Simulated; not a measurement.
# BaTiO₃: electron bands

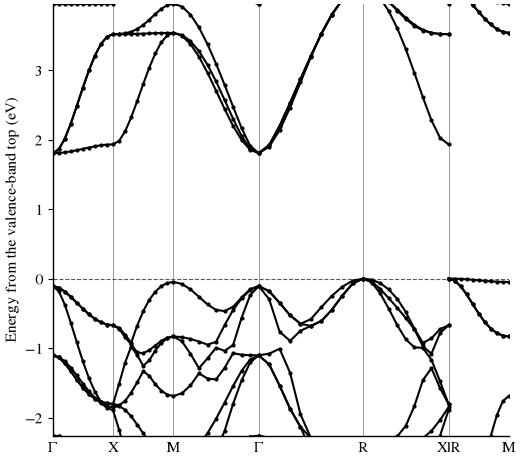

BaTiO₃, cubic, space group Pm3̄m (No. 221), with a = 4.006 Å. The bands below were taken from a PBE calculation by the program (a plane-wave cutoff of 420 eV and 6 × 6 × 6 k-points). Dots are the computed points. Zero is the top of the valence band.

Along this path the valence-band top lies at R and the conduction-band bottom at Γ. That makes an indirect gap of 1.81 eV. Vertical transitions start at 1.91 eV, at Γ. PBE as a rule gives too small a gap, so the measured one is probably larger. Spin–orbit coupling isn't included.

Cost of the run (SCF and bands, PBE, BaTiO3, 5 atoms, k-mesh 6×6×6, cutoff 420 eV): 5.3 s of wall time on 1 × NVIDIA H100 80GB HBM3 (shared by up to 3 runs) with 4 threads of AMD EPYC 7R13 (Zen 3), shared host.
